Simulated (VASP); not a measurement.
# A VASP study of CmAs (PBEsol + U): structure first, properties next, part 4 of 5

Aim: relax CmAs, then compute properties on the relaxed cell. The start is a cell from a database of measured crystal structures.

VASP 6.6.1, plane waves and PAW; the level of theory is named at each step.

Still holding for the runs below: The cell holds one magnetic atom, so no antiferromagnetic order fits into it. The k-mesh is coarse for a metal.

So far, moment of the cell, from the last line of the log (μB): step 2 (full relaxation (PBEsol + U)) 7.00. The relaxed cell has a = 5.896 Å (conventional setting).

## 5. Density of states (PBEsol + U)

Level of this step: PBEsol, DFT+U (Cm f 7 eV), spin-polarised from a ferromagnetic start; plane waves and PAW (Cm, As) (VASP).

A density of states needs more k-points than a total energy; ISMEAR = -5 takes tetrahedra, and LORBIT projects the states on the PAW spheres. The mesh is finer than in the run before.

The input, INCAR:

```
SYSTEM = CmAs
PREC = Accurate
ENCUT = 400
EDIFF = 1E-06
NELM = 100
ISMEAR = -5
SIGMA = 0.05
LREAL = .FALSE.
ALGO = Normal
GGA = PS
ISPIN = 2
MAGMOM = 6.945 -0.107
LDAU = .TRUE.
LDAUTYPE = 2
LDAUL = 3 -1
LDAUU = 7 0
LDAUJ = 0 0
LDAUPRINT = 1
LASPH = .TRUE.
LMAXMIX = 6
LORBIT = 11
LWAVE = .FALSE.
LCHARG = .FALSE.
NEDOS = 2001
```

The input, POSCAR:

```
CmAs
1.0
    0.0000000000      2.9477625755      2.9477625755
    2.9477625755      0.0000000000      2.9477625755
    2.9477625755      2.9477625755      0.0000000000
Cm As
1 1
Direct
    0.5000000000      0.5000000000      0.5000000000
    0.0000000000      0.0000000000      0.0000000000
```

The input, KPOINTS:

```
Automatic mesh
0
Gamma
8 8 8
0 0 0
```

Potentials, in the order of the species: Cm and As (PBE family, release 64).

The run is started by

```bash
$ mpirun -np 1 vasp_std
```

Output:

```text
[... set-up lines as in an earlier step ...]
 entering main loop
       N       E                     dE             d eps       ncg     rms          rms(c)
DAV:   1     0.150041216797E+03    0.15004E+03   -0.93443E+03  2088   0.130E+03
DAV:   2     0.212653899708E+01   -0.14791E+03   -0.14030E+03  2656   0.256E+02
DAV:   3    -0.186089440551E+02   -0.20735E+02   -0.20071E+02  2284   0.987E+01
DAV:   4    -0.202009460192E+02   -0.15920E+01   -0.15887E+01  3644   0.230E+01
DAV:   5    -0.202186410472E+02   -0.17695E-01   -0.17761E-01  2556   0.240E+00    0.339E+01
DAV:   6    -0.242785328123E+02   -0.40599E+01   -0.17020E+01  2828   0.511E+01    0.281E+01
DAV:   7    -0.252489784033E+02   -0.97045E+00   -0.15700E+00  3052   0.947E+00    0.132E+01
DAV:   8    -0.243786568867E+02    0.87032E+00   -0.11208E+00  2878   0.123E+01    0.111E+01
DAV:   9    -0.251021573287E+02   -0.72350E+00   -0.16925E-01  3044   0.332E+00    0.653E+00
DAV:  10    -0.252227726105E+02   -0.12062E+00   -0.38347E-02  3410   0.180E+00    0.226E+00
DAV:  11    -0.252102317702E+02    0.12541E-01   -0.23688E-02  3102   0.126E+00    0.893E-01
DAV:  12    -0.252194898744E+02   -0.92581E-02   -0.31162E-03  2970   0.825E-01    0.219E-01
DAV:  13    -0.252196118362E+02   -0.12196E-03   -0.72759E-04  2600   0.200E-01    0.196E-01
DAV:  14    -0.252196140699E+02   -0.22337E-05   -0.12481E-04  3354   0.995E-02    0.260E-02
DAV:  15    -0.252196186979E+02   -0.46280E-05   -0.12229E-05  3238   0.231E-02    0.318E-02
DAV:  16    -0.252196219177E+02   -0.32198E-05   -0.15169E-06  2156   0.995E-03    0.122E-02
DAV:  17    -0.252196233744E+02   -0.14566E-05   -0.40124E-07  1234   0.493E-03    0.104E-02
DAV:  18    -0.252196218438E+02    0.15306E-05   -0.22325E-07  1148   0.522E-03    0.300E-03
DAV:  19    -0.252196212810E+02    0.56281E-06   -0.92836E-08  1118   0.197E-03
   1 F= -.25219621E+02 E0= -.25219621E+02  d E =0.000000E+00  mag=     6.9975
 -----------------------------------------------------------------------------
|                                                                             |
|           W    W    AA    RRRRR   N    N  II  N    N   GGGG   !!!           |
|           W    W   A  A   R    R  NN   N  II  NN   N  G    G  !!!           |
|           W    W  A    A  R    R  N N  N  II  N N  N  G       !!!           |
|           W WW W  AAAAAA  RRRRR   N  N N  II  N  N N  G  GGG   !            |
|           WW  WW  A    A  R   R   N   NN  II  N   NN  G    G                |
|           W    W  A    A  R    R  N    N  II  N    N   GGGG   !!!           |
|                                                                             |
|     Tetrahedron method does not include variations of the Fermi             |
|     occupations, so forces and stress will be inaccurate. We suggest        |
|     using a different smearing scheme ISMEAR = 1 or 2 for metals in         |
|     relaxations.                                                            |
|                                                                             |
 -----------------------------------------------------------------------------
```

Wall time 71 s (1 MPI rank of Intel Xeon Platinum 8375C at 2.90GHz (Ice Lake), shared host); peak memory 0.21 GiB.

OUTCAR, selected parts (step 5):

```text
   k-points           NKPTS =     29   k-points in BZ     NKDIM =     29   number of bands    NBANDS=     18

   NELECT =      23.0000    total number of electrons

atom =   1  type =  1  l = 3

 onsite density matrix

spin component  1

  0.9954  0.0000  0.0006 -0.0000  0.0000  0.0000  0.0000
  0.0000  0.9943  0.0000 -0.0000  0.0000 -0.0000 -0.0000
  0.0006  0.0000  0.9951 -0.0000  0.0000  0.0000 -0.0000
 -0.0000 -0.0000 -0.0000  0.9958  0.0000  0.0000  0.0000
  0.0000  0.0000  0.0000  0.0000  0.9951  0.0000 -0.0006
  0.0000 -0.0000  0.0000  0.0000  0.0000  0.9946  0.0000
  0.0000 -0.0000 -0.0000  0.0000 -0.0006  0.0000  0.9954

spin component  2

  0.0088 -0.0000  0.0036  0.0000  0.0000 -0.0000  0.0000
 -0.0000  0.0005  0.0000  0.0000 -0.0000 -0.0000  0.0000
  0.0036  0.0000  0.0069  0.0000 -0.0000 -0.0000  0.0000
  0.0000  0.0000  0.0000  0.0116 -0.0000  0.0000 -0.0000
  0.0000 -0.0000 -0.0000 -0.0000  0.0069 -0.0000 -0.0036
 -0.0000 -0.0000 -0.0000  0.0000 -0.0000  0.0041  0.0000
  0.0000  0.0000  0.0000 -0.0000 -0.0036  0.0000  0.0088

 occupancies and eigenvectors

  o =  0.0005  v =  0.0000  0.0000  0.0000  0.0000  0.0000  0.0000  0.0000 -0.0000  1.0000  0.0000 -0.0000 -0.0000  0.0000 -0.0000      0.0000  0.0000  0.0000  0.0000  0.0000  0.0000  0.0000  0.0000  0.0000  0.0000  0.0000  0.0000  0.0000  0.0000
  o =  0.0041  v =  0.0000  0.0000  0.0000  0.0000  0.0000  0.0000  0.0000  0.0013  0.0000 -0.0017  0.0000 -0.0013 -1.0000 -0.0010      0.0000  0.0000  0.0000  0.0000  0.0000  0.0000  0.0000  0.0000  0.0000  0.0000  0.0000  0.0000  0.0000  0.0000
  o =  0.0041  v =  0.0000  0.0000  0.0000  0.0000  0.0000  0.0000  0.0000 -0.0010  0.0000  0.0012  0.0000  0.7906 -0.0016  0.6124      0.0000  0.0000  0.0000  0.0000  0.0000  0.0000  0.0000  0.0000  0.0000  0.0000  0.0000  0.0000  0.0000  0.0000
  o =  0.0041  v =  0.0000  0.0000  0.0000  0.0000  0.0000  0.0000  0.0000 -0.6124 -0.0000  0.7906  0.0000 -0.0012 -0.0021 -0.0010      0.0000  0.0000  0.0000  0.0000  0.0000  0.0000  0.0000  0.0000  0.0000  0.0000  0.0000  0.0000  0.0000  0.0000
  o =  0.0116  v =  0.0000  0.0000  0.0000  0.0000  0.0000  0.0000  0.0000  0.0000 -0.0000  0.0000 -1.0000  0.0060 -0.0000 -0.0077      0.0000  0.0000  0.0000  0.0000  0.0000  0.0000  0.0000  0.0000  0.0000  0.0000  0.0000  0.0000  0.0000  0.0000
  o =  0.0116  v =  0.0000  0.0000  0.0000  0.0000  0.0000  0.0000  0.0000 -0.0000 -0.0000  0.0000 -0.0098 -0.6123 -0.0000  0.7905      0.0000  0.0000  0.0000  0.0000  0.0000  0.0000  0.0000  0.0000  0.0000  0.0000  0.0000  0.0000  0.0000  0.0000
  o =  0.0116  v =  0.0000  0.0000  0.0000  0.0000  0.0000  0.0000  0.0000  0.7906  0.0000  0.6124  0.0000  0.0000 -0.0000  0.0000      0.0000  0.0000  0.0000  0.0000  0.0000  0.0000  0.0000  0.0000  0.0000  0.0000  0.0000  0.0000  0.0000  0.0000
  o =  0.9943  v =  0.0000  1.0000 -0.0000  0.0000  0.0000  0.0000  0.0000  0.0000  0.0000  0.0000  0.0000  0.0000  0.0000  0.0000      0.0000  0.0000  0.0000  0.0000  0.0000  0.0000  0.0000  0.0000  0.0000  0.0000  0.0000  0.0000  0.0000  0.0000
  o =  0.9946  v = -0.0002  0.0000  0.0003  0.0000 -0.0149 -0.9998 -0.0115  0.0000  0.0000  0.0000  0.0000  0.0000  0.0000  0.0000      0.0000  0.0000  0.0000  0.0000  0.0000  0.0000  0.0000  0.0000  0.0000  0.0000  0.0000  0.0000  0.0000  0.0000
  o =  0.9946  v =  0.0008 -0.0000 -0.0010 -0.0000 -0.7904  0.0188 -0.6123  0.0000  0.0000  0.0000  0.0000  0.0000  0.0000  0.0000      0.0000  0.0000  0.0000  0.0000  0.0000  0.0000  0.0000  0.0000  0.0000  0.0000  0.0000  0.0000  0.0000  0.0000
  o =  0.9946  v = -0.6124  0.0000  0.7906 -0.0000 -0.0010  0.0004 -0.0008  0.0000  0.0000  0.0000  0.0000  0.0000  0.0000  0.0000      0.0000  0.0000  0.0000  0.0000  0.0000  0.0000  0.0000  0.0000  0.0000  0.0000  0.0000  0.0000  0.0000  0.0000
  o =  0.9958  v = -0.0018  0.0000 -0.0014 -0.9932  0.0714 -0.0000 -0.0922  0.0000  0.0000  0.0000  0.0000  0.0000  0.0000  0.0000      0.0000  0.0000  0.0000  0.0000  0.0000  0.0000  0.0000  0.0000  0.0000  0.0000  0.0000  0.0000  0.0000  0.0000
  o =  0.9958  v =  0.0002 -0.0000  0.0001 -0.1167 -0.6082 -0.0000  0.7852  0.0000  0.0000  0.0000  0.0000  0.0000  0.0000  0.0000      0.0000  0.0000  0.0000  0.0000  0.0000  0.0000  0.0000  0.0000  0.0000  0.0000  0.0000  0.0000  0.0000  0.0000
  o =  0.9958  v = -0.7906 -0.0000 -0.6124  0.0023 -0.0003 -0.0000  0.0004  0.0000  0.0000  0.0000  0.0000  0.0000  0.0000  0.0000      0.0000  0.0000  0.0000  0.0000  0.0000  0.0000  0.0000  0.0000  0.0000  0.0000  0.0000  0.0000  0.0000  0.0000

 E-fermi :   7.2911

 spin component 1
 k-point     1 :       0.0000    0.0000    0.0000
  band No.  band energies     occupation
    ...
      9       1.2102      1.00000
     10       1.3658      1.00000
     11       1.3658      1.00000
     12       1.3658      1.00000
     13       8.1362      0.54214
     14       8.1362     -0.55737
     15       8.1362     -0.55737
     16       8.3372      0.00000
     17       8.3372      0.00000
     18       8.3372      0.00000

 k-point     2 :       0.1250    0.0000    0.0000
  band No.  band energies     occupation
    ...
     11       1.3466      1.00000
     12       1.3667      1.00000
     13       6.4906      0.99671
     14       7.0656      0.94621
     15       7.0656      0.94640
     16       8.7101      0.00000
     17       8.7101      0.00000
     18       8.7639      0.00000

  Total        0.0100087      0.0100087      0.0100087      0.0000000      0.0000000     -0.0000000
  in kB        0.3130260      0.3130260      0.3130260      0.0000000      0.0000000     -0.0000000
  external PRESSURE =       0.3130260 kB  Pullay stress =       0.0000000 kB

  FREE ENERGIE OF THE ION-ELECTRON SYSTEM (eV)
  ---------------------------------------------------
  free  energy   TOTEN  =       -25.2196212810 eV

  energy  without entropy=      -25.2196212810  energy(sigma->0) =      -25.21962128

 magnetization (x)
# of ion       s       p       d       f       tot
--------------------------------------------------
    1        0.018  -0.104   0.129   6.902   6.945
    2       -0.013  -0.103   0.005   0.000  -0.111
--------------------------------------------------
tot          0.005  -0.207   0.134   6.902   6.834

[... 7 parts as in an earlier step ...]

[... 15 further parts left out ...]
```

With tetrahedra the forces and stress of a metal are not exact derivatives of the energy.

This step gave:

```
SCF cycles                                        : 19
irreducible k-points                              : 29
Fermi energy                                      : 7.291 eV
pressure                                          : 0.03130 GPa
moment of the cell, from the last line of the log : 6.997 μB
DOS at the Fermi level                            : 0.1371 states/eV/cell
```

The density of states has structure finer than the step of the table below, so its rows give means over 0.5 eV, whole bins alone (the curve runs from -5.52 to 1.04 eV). Peaks (eV: height): total up -3.19: 0.755, -2.08: 4.22, -1.89: 2.21; total down -1.79: 4.74; As p down -1.79: 1.40; Cm d down -1.79: 0.553; Cm f up -3.48: 0.0249, -3.19: 0.0253, -2.08: 0.0349, -1.83: 0.0405.

States under -5.5 eV and over 1.0 eV are left out, among them most of the Cm f (centred near -6.0 eV) states. The density of states by energy, zero at the Fermi level; means over each step; values in states/eV/cell:

```csv
energy (eV),total up,total down,As p down,Cm d down,Cm f up,Cm f down,As s down
-5.0,3.0e-5,0,0,0,0,0,0
-4.5,0.0839,0.0108,0.00229,5.6e-4,0.00246,0,7.5e-5
-4.0,0.344,0.229,0.0501,0.0127,0.0128,7.3e-4,0.00218
-3.5,0.629,0.601,0.140,0.0359,0.0238,0.00339,0.00761
-3.0,0.561,0.634,0.156,0.0393,0.0185,0.00504,0.00911
-2.5,0.283,0.342,0.0889,0.0186,0.00775,0.00338,0.00497
-2.0,1.98,1.19,0.353,0.145,0.0271,0.00663,0.00341
-1.5,1.23,1.90,0.585,0.234,0.0313,0.0264,0.00344
-1.0,0.571,0.822,0.266,0.0824,0.0205,0.0261,0.00130
-0.5,0.266,0.260,0.0913,0.0211,0.0121,0.0138,2.5e-4
0.0,0.123,0.0356,0.00710,0.00634,0.00576,0.00184,2.5e-5
0.5,0.192,0.103,0.00682,0.0276,0.00638,0.00409,1.6e-4
```

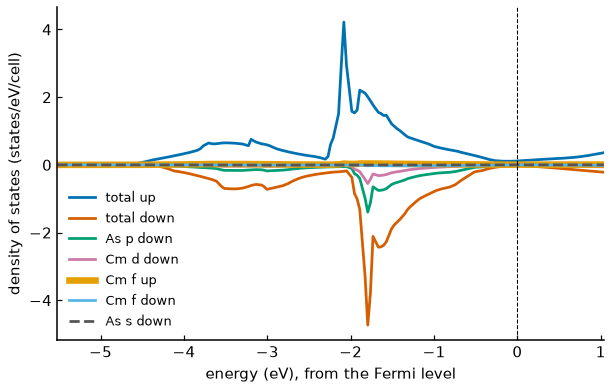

Density of states against energy. Down spins are drawn negative.

The finer mesh and the other smearing move the Fermi level by +0.13 eV from the 6×6×6 run, one measure of the sampling error in the zero of the bands above.

[end of part 4 of 5]

[Lines on the potential files, build, host, timing and source positions are cut from VASP's logs without a mark.]

[Logs are printed without paths, hosts, clocks, repeated set-up lines and the standing remarks that a program may print on its own settings, such as how far it seeks lower states.]

[Hosts, paths, dates, database ids (printed as entryN), source tags and the programs' standing remarks are cut or masked in the printed files.]

[A measured line is paired with the nearest computed mode of its activity, which favours agreement.]

[In band tables of VASP the shares of atoms and orbitals are scaled to a sum of 1 inside the atoms' spheres.]
